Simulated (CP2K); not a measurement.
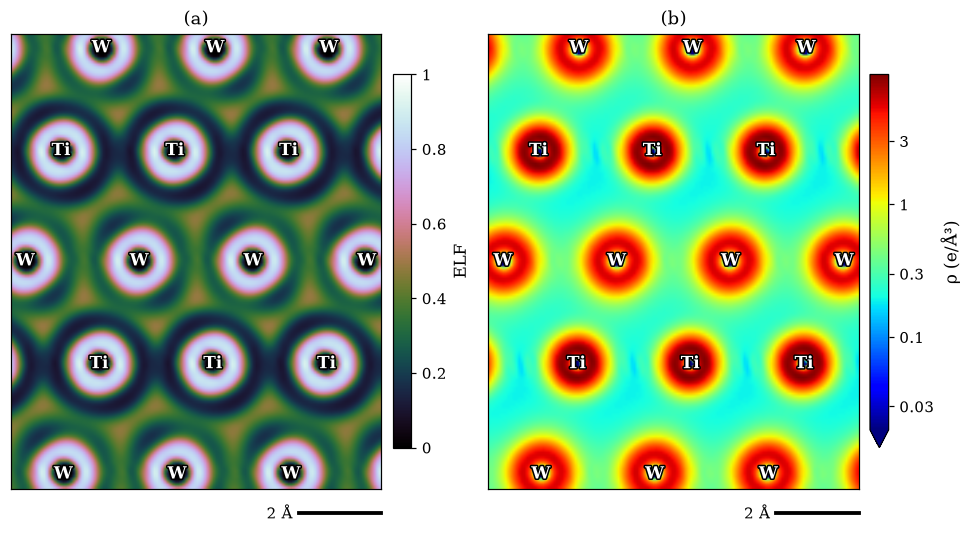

*TiW. (a) ELF; (b) valence electron density on the (011) plane of the conventional cell.*

Space group P1; a structure from a database of computed crystals, not necessarily the ambient phase; changed on purpose from its base cell (atoms moved at random by about 0.05 A); not relaxed (largest force 0.6 eV/Å); computed pressure about −4 GPa in this cell.

Computed with Kohn-Sham DFT of a periodic cell, PBEsol, GTH-PBE with UZH-TZVP basis (CP2K).

The density is the valence pseudo-density of a pseudopotential calculation; it isn't the true density close to the nuclei.

Q: Read the bonding off the picture.

A: Atoms in the plane: W and Ti.
Ti–W (2.68 Å): the density is about 0.35 e/Å³ at the midpoint; the ELF is about 0.30 at the midpoint: no shared electron pair shows on this line.
W–W (2.76 Å): the density is about 0.43 e/Å³ at the midpoint; the ELF is about 0.35 at the midpoint.
Ti–Ti (2.76 Å): the density is about 0.17 e/Å³ at the midpoint; the ELF is about 0.15 at the midpoint: no localised pair shows between them.
Ti–W (2.81 Å): ρ at the midpoint is about 0.29 e/Å³; the ELF is about 0.30 at the midpoint.
Between the atoms the lowest density in this plane is 0.16 e/Å³.
The features right at W and Ti lie inside the core regions, where the map follows smoothed inner orbitals and isn't to be read closely.

Run time: a run of the PBEsol single point behind this (2 atoms in its input) took 3.3 min of wall time on one thread of AMD EPYC 7R43 (Zen 3). Command: `OMP_NUM_THREADS=1 cp2k.psmp -i tiw_scf.inp -o tiw_scf.out`. The host was shared with other jobs, which can slow a run.
